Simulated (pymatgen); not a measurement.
# Replacing Si by Ti in RuSi₄P₄: what the powder lines tell

RuSi₄P₄ in the triclinic space group P1, with a = 4.949 Å, b = 5.646 Å, c = 6.176 Å, α = 85.5°, β = 68.3° and γ = 70.7° (computed by DFT). Kinematic patterns for Cu Kα₁ radiation (1.5406 Å), with 5 %, 20 % and 50 % of the Si atoms replaced at random by Ti. Each pattern is scaled to its strongest line.

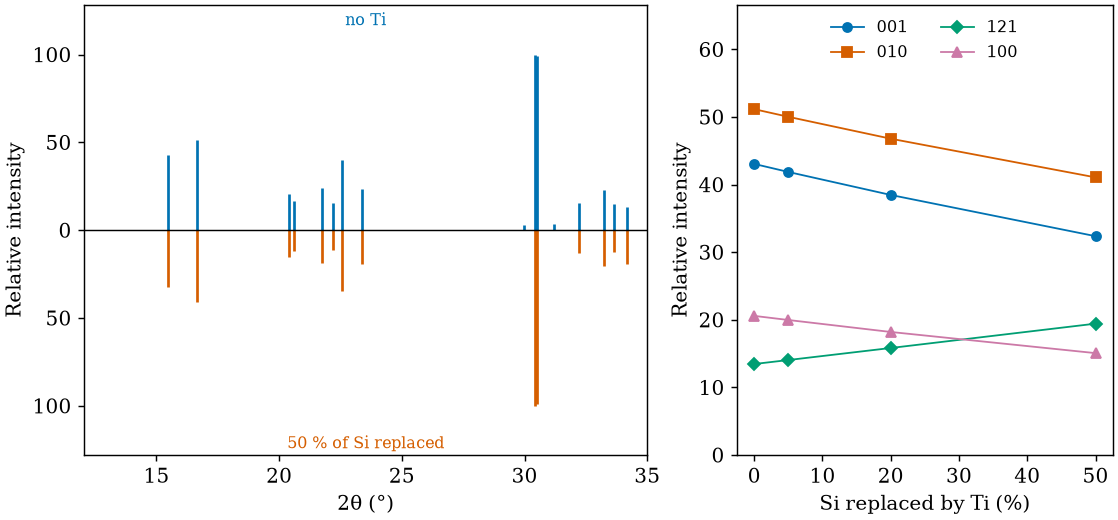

(001) at 15.45° changes most, from 43 % of the strongest line to 32 %. Ti has 22 electrons, Si 14, so the site scatters X-rays more strongly, and lines in which it adds to or cancels the other atoms grow or fade. The cell was kept fixed, so the lines stay where they are; in a real solid solution the lattice constants would change too and shift them. The run says nothing on whether this crystal structure is the stable one.

Wall times of the underlying runs (pymatgen, X-ray powder pattern, Si4P4Ru): 4 runs, 1.3 s each, on 1 thread of Arm Neoverse V2, shared host.
